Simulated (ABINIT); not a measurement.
# Phonon branches of Sr

Sr in the cubic space group Im3̄m, a = 4.576 Å. Frequencies computed with LDA in ABINIT from force constants that density-functional perturbation theory gave on 4 × 4 × 4 wavevectors (a plane-wave cutoff of 762 eV and 12 × 12 × 12 k-points), at the computed lattice constants. The density of states is smoothed a little.

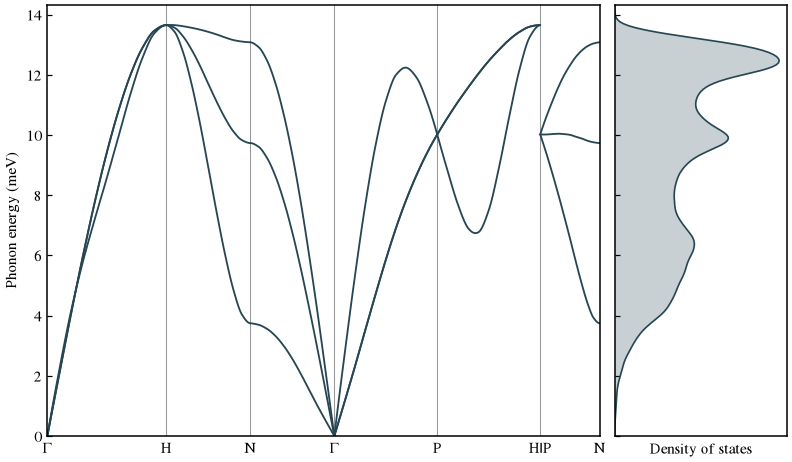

## Questions

1. What do the slopes of the acoustic branches at Γ tell?
2. What is the highest frequency on the path, in meV and in cm⁻¹?
3. How many atoms does the primitive cell hold, judging by the number of branches?
4. Which of the acoustic branches coincide along a line from Γ?

## Answers

1. Next to Γ, towards H, the slopes of the three acoustic branches are 2.3, 2.3 and 2.4 km/s; these are the speeds of sound in that direction.
2. 13.7 meV, which is 110 cm⁻¹.
3. One: there are 3 branches, three for each atom.
4. Along Γ–P, for example, the two lowest branches coincide: they are the transverse acoustic pair, which reaches 10.0 meV at P.

This is not the usual form of Sr, which has the space group Fm3̄m.

Wall times in the study that this comes from, which may hold more runs than are used here (ABINIT, LDA, Sr, 1 atom, k-mesh 12×12×12, cutoff 28 Ha), on shared hosts:

| run | q-mesh | hardware | wall time |
| --- | --- | --- | --- |
| single point | – | 4 MPI ranks of Arm Neoverse V2 | 11 s |
| phonons by linear response | 4×4×4 | 4 MPI ranks of Arm Neoverse V2 | 34 min |
| phonon dispersion | 4×4×4 | 1 thread of Arm Neoverse V2 | 0.49 s |

Each time is that of one step. Some steps read the files of earlier runs, which need not all be listed here.
